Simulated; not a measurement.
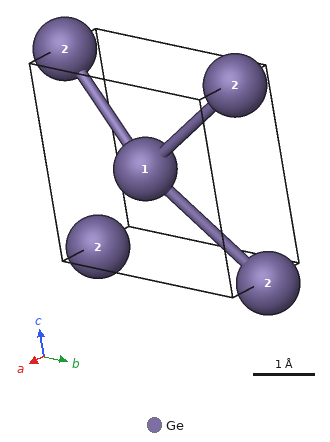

**Figure 1.** The structure as given in the input (ball-and-stick view of the reduced cell, seen slightly off an axis; atoms are numbered from 1 in the order of the input). An atom can appear more than once, as a periodic image. Near neighbours in the periodic cell (some may lie outside the picture): Ge has 6 Ge at 2.54 to 2.79 Å.

Run report: Ge, single-point calculation

System: Ge (2 atoms in the cell).
Method: DFT PBEsol, scalar-relativistic, plane waves, PAW, no spin polarisation.

The structure derives from a Materials Project entry. It belongs to a series of runs on one base structure; here: all atoms moved at random, sigma 0.05 A a component. Figures and captions count atoms from 1; the log counts them from 0 in places.

## Input file
```yaml
crystal:
  lattice:
    - [-2.5630127539, 2.5630127539, 1.3966622741]
    - [2.5630127539, -2.5630127539, 1.3966622741]
    - [2.5630127539, 2.5630127539, -1.3966622741]
  atoms:
    - { symbol: Ge, position: [0.2388887547, 0.7499368277, 0.4874889617] }
    - { symbol: Ge, position: [0.5111112453, 0.5000631723, 0.0125110383] }
basis:
  ecutwfc: 420
kpoints:
  mp_grid: { grid: [14, 14, 14] }
hamiltonian:
  xc: pbesol
scf:
  occupations: { method: gaussian, width: 0.15 }
output:
  forces: true
  stress: true
  eigenvalues: true
  write_density: true
  write_potential: true
  elf: true
  volumetric_format: npy
```

Machine: 2 threads of Arm Neoverse V1, 24 GiB of memory available, shared host.

Run as:
```bash
dft run input.yaml --threads 2 --pin off --max-ram 5120MiB --backend cpu --events-out ev --progress --plain --runs-dir out
```

## Output
```
Engine: dft, aarch64-unknown-linux-gnu
Pseudopotentials: kind: paw
Pseudopotential: Ge, paw, valence charge 14, recommended cutoff 420 eV (normal), Ge.paw
Functional definition: PBEsol
  exchange = pbesol_x
  correlation = pbesol_c
Crystal: 2 atoms, lattice volume = 36.699 Å³
Basis set: ecut = 420 eV, 725 PW (Γ), exchange–correlation on 54×54×54 points (8 copies of the dense FFT grid, shifted against one another)
Bands: 18, of which v1, the nominal top of the filled ones, is band 14 counted from 1 (13 counted from 0)
Symmetry: 2 space group operations
Space group: P-1 (ITA 2), of the structure as read, at distance tolerance 3.3e-5 Å
k-points: 1376 of 2744
Non-local potential: Ge, projectors of the file, l = 0: 2, l = 1: 2, l = 2: 3, l = 3: 1
PAW form: soft (Blöchl's): semilocal exchange-correlation on the pseudo side does not see the compensation charge
PAW frozen core: Ge, regenerated for the run's functional, and the local potential with it (the file was generated under x = pbe(κ = 0.804, μ = 0.2195149727645171), c = pbe(β = 0.06672455060314922))
PAW one-centre angular grid: Ge, 590 points (default); XC on 64 Gauss nodes
Initial density: superposition of atomic densities (neutral atoms: chi_scale 0, normalization atom), corrected by the library's trained network
Initial wavefunctions: pseudopotential atomic-orbital guess
Functional: x = pbesol(κ = 0.804, μ = 0.12345679012345678), c = pbesol(β = 0.046)
SCF iter   1: F=—  HF=-8506.635421 eV  |F-HF|=—  |Δ(HF+E_count)|=         —  Δρ=2.32e-3  dr2=1.29e-3  ethr=1.77e-3  ⟨swp⟩=5.0  Hψ=100988  notcnv=0
preconditioner: auto → Kerker (q_TF=auto, 2.608 Å⁻¹)  [metal: Δε(μ)=0.007 eV  Ē_g=23.509 eV  σ=0.150 eV  W_gap=0.03  n_scr=16 (ndim 8)  ℏωp=32.4 eV  f_vac=0.000  D(μ)=0.86/eV (n_scr^D=4)]
SCF iter   2: F=—  HF=-8506.634234 eV  |F-HF|=—  |Δ(HF+E_count)|=   1.19e-3  Δρ=1.14e-3  dr2=3.64e-4  ethr=4.61e-6  ⟨swp⟩=2.0  Hψ=54642  notcnv=0
SCF iter   3: F=—  HF=-8506.634229 eV  |F-HF|=—  |Δ(HF+E_count)|=   4.95e-6  Δρ=6.22e-4  dr2=1.22e-4  ethr=1.30e-6  ⟨swp⟩=1.0  Hψ=24601  notcnv=0
SCF iter   4: F=—  HF=-8506.634218 eV  |F-HF|=—  |Δ(HF+E_count)|=   1.08e-5  Δρ=7.94e-5  dr2=1.85e-6  ethr=4.36e-7  ⟨swp⟩=2.1  Hψ=29094  notcnv=0
SCF iter   5: F=—  HF=-8506.634218 eV  |F-HF|=—  |Δ(HF+E_count)|=   3.25e-7  Δρ=1.05e-5  dr2=3.94e-8  ethr=6.62e-9  ⟨swp⟩=2.4  Hψ=38460  notcnv=0
SCF iter   6: F=-8506.634218 eV  HF=-8506.634218 eV  |F-HF|=1.33e-9  |Δ(HF+E_count)|=   7.22e-9  Δρ=2.72e-6  dr2=2.61e-9  ethr=1.41e-10  ⟨swp⟩=5.3  Hψ=122058  notcnv=0
SCF 1 converged in 6 iterations: F = -8506.634218 eV  dr2 = 2.61e-9
  greatest PAW one-centre occupation: 0.998 electrons in one spin orbital (limit 2), on the Ge atom at site 1 (counted from 0), in its partial waves of l = 2
```

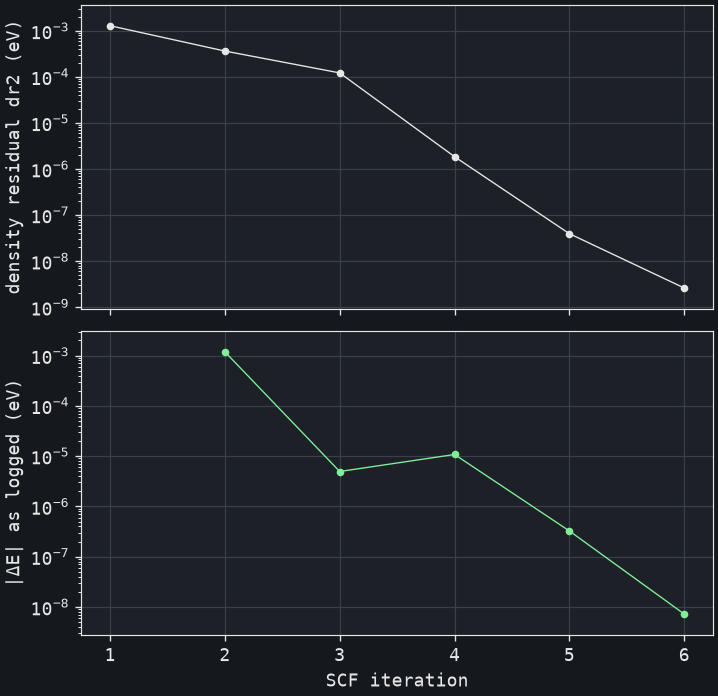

**Figure 2.** Convergence of the self-consistent field: density residual dr2 and size of the energy change against the SCF iteration. The residual falls at every step.

```
SCF converged after 6 iterations
Free energy (F): -8506.634218 eV
Harris-Foulkes:  -8506.634218 eV  (|F-HF|=1.33e-9)
Internal energy: -8506.624518 eV  (E = F + TS)
E sigma→0 (E₀):  -8506.629368 eV
Entropy (-TS):   -0.009700 eV (-4.850 meV/atom)
Fermi energy:    11.165631 eV
--- Per-component energies (eV) ---
  E_band       = -221.844853
  E_kinetic    = 222.643435
  E_local      = -4283.971081  (includes V_loc(G=0)·N_el)
  E_nonlocal   = 836.447442
  E_hartree    = 1876.139082
  E_xc         = -150.663169
  E_vxc        = -130.284387  (∫ρ·V_xc dr)
  E_paw        = -3954.142170  (= ΣΔE_a)
  E_vpaw       = -618.960377  (= ΣTr[D̂ρ^β])
  E_aug_tail   = 0.000572  (compensation charges beyond the density's cutoff)
  E_ewald      = -3054.914501
  E_core_change = 1.835872  (= ΣΔE_core)
  E_smearing   = -0.009700  (= −TS)
  E_closure    = -0.000000  (closes the sum)
  Σ components = -8506.634218   (vs F -8506.634218, Δ=0.00e0)
--- Forces (eV/Å), atoms counted from 1 ---
  atom   1  Ge     0.02955991     0.49383834     0.06466441
  atom   2  Ge    -0.02955991    -0.49383834    -0.06466441
  max |Σ_I F_I| component: 0.00e0 eV/Å
--- Stress (GPa, compression-positive) ---
       -0.883839      -0.003517      -0.037242
       -0.003517       1.398419       0.782566
       -0.037242       0.782566       1.154152
  P = ⅓ Tr σ = 0.5562 GPa (5.562 kbar)
--- Band table (eV; the first three rows and the last of 1376) ---
  k-point 0: bands = ["-13.5506", "-13.5001", "-13.4708", "-13.4656", "-13.3574", "-13.3551", "-13.3517", "-13.3510", "-13.2847", "-13.2128", "-2.2284", "7.2150", "8.8252", "8.8653", "14.3231", "18.9033", "18.9649", "19.3233"]
  k-point 1: bands = ["-13.5479", "-13.5007", "-13.4683", "-13.4672", "-13.3591", "-13.3543", "-13.3505", "-13.3492", "-13.2865", "-13.2155", "-2.1717", "6.6329", "8.9017", "9.2921", "14.6192", "18.1984", "18.6304", "19.4612"]
  k-point 2: bands = ["-13.5401", "-13.5020", "-13.4718", "-13.4606", "-13.3640", "-13.3508", "-13.3478", "-13.3455", "-13.2918", "-13.2235", "-2.0019", "5.5806", "9.0867", "9.9614", "15.4525", "17.0991", "17.8781", "19.3079"]
  k-point 1375: bands = ["-13.5098", "-13.5029", "-13.3886", "-13.3822", "-13.3670", "-13.3665", "-13.3529", "-13.3498", "-13.3375", "-13.3293", "2.1804", "2.3205", "5.2049", "5.3101", "17.2639", "17.2879", "22.3664", "22.4413"]
```

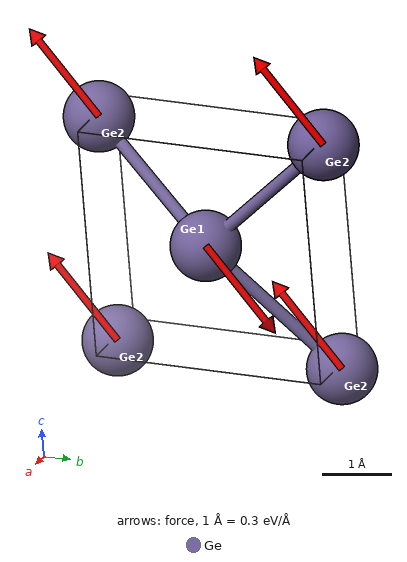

**Figure 3.** Forces on the atoms as red arrows (ball-and-stick view of the reduced cell, seen slightly off an axis; atoms are numbered from 1 in the order of the input). The largest act on Ge1, Ge2 (0.50 eV/Å). The geometry is not a stationary point of this energy.

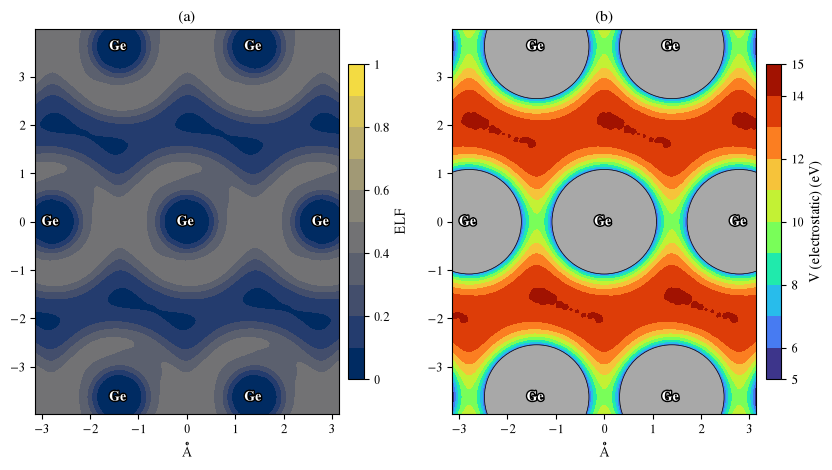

**Figure 4.** (a) electron localisation function; (b) electrostatic potential (local pseudopotential plus Hartree) felt by an electron on the (110) plane of the conventional cell. Grey discs, where drawn, cover atomic cores. The section cuts through Ge sites. Ge–Ge (2.79 Å): the ELF is about 0.50 at the midpoint (nearly free electrons, as in a simple metal). Outside the cores the potential energy rises away from the atoms and is highest about 1.9 Å from the nearest atoms; outside the discs it spans about 8 eV, and its zero is arbitrary. The fields are those of the smooth PAW valence density.

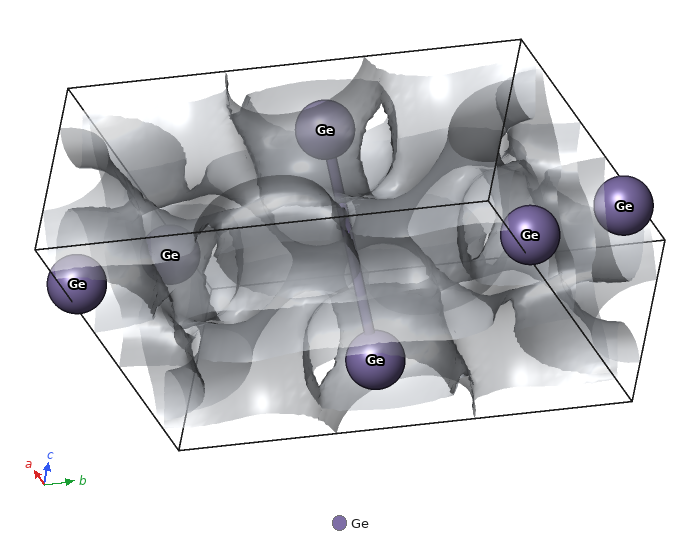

**Figure 5.** Isosurface of the ELF at 0.4 (grey), seen at an oblique angle. Core shells and regions of very low density are left out. Sticks mark near contacts. The outline is the cell set on symmetry axes. Profiles from the grid: Ge–Ge (2.54 Å): the ELF peaks at about 0.65 between the atoms. Ge–Ge (2.65 Å): the ELF peaks at about 0.65 between the atoms.

## Results in brief

- outcome: converged
- space group (tolerance 0.01 Å): P-1 (2)
- electrons treated: 28
- free energy: −8506.6342 eV
- Fermi energy: 11.166 eV
- gap on the k-point mesh: none (metallic)
- pressure: 0.56 GPa
- largest force (length of the vector): 0.499 eV/Å
- wall time: 31 s (CPU time 62 s)
- peak memory: 0.92 GiB
